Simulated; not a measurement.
# Atoms in ZrSe₃

ZrSe₃ (space group P2₁/m, No. 11), with a = 5.413 Å, b = 3.739 Å, c = 9.390 Å and β = 97.5°. Cell and atoms were relaxed with PBE with D4 dispersion.

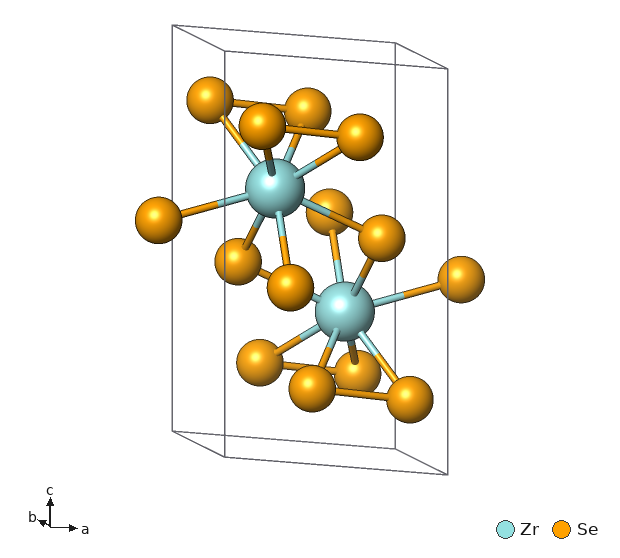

Thin lines mark the conventional cell. Atoms beyond the cell are drawn where they complete the neighbours of those inside.

Around each Zr lie eight Se, six at 2.73–2.75 Å and two at 2.86–2.87 Å. The bonds drawn link the atoms into layers; none run from one layer to the next.

The conventional cell holds 2 formula units in 188.4 Å³, which makes a density of 5.78 g/cm³.

Cost of the run (cell relaxation, PBE+D4, ZrSe3, 8 atoms, k-mesh 4×6×4, cutoff 420 eV): 34 s of wall time on 8 threads of Arm Neoverse V2, shared host.
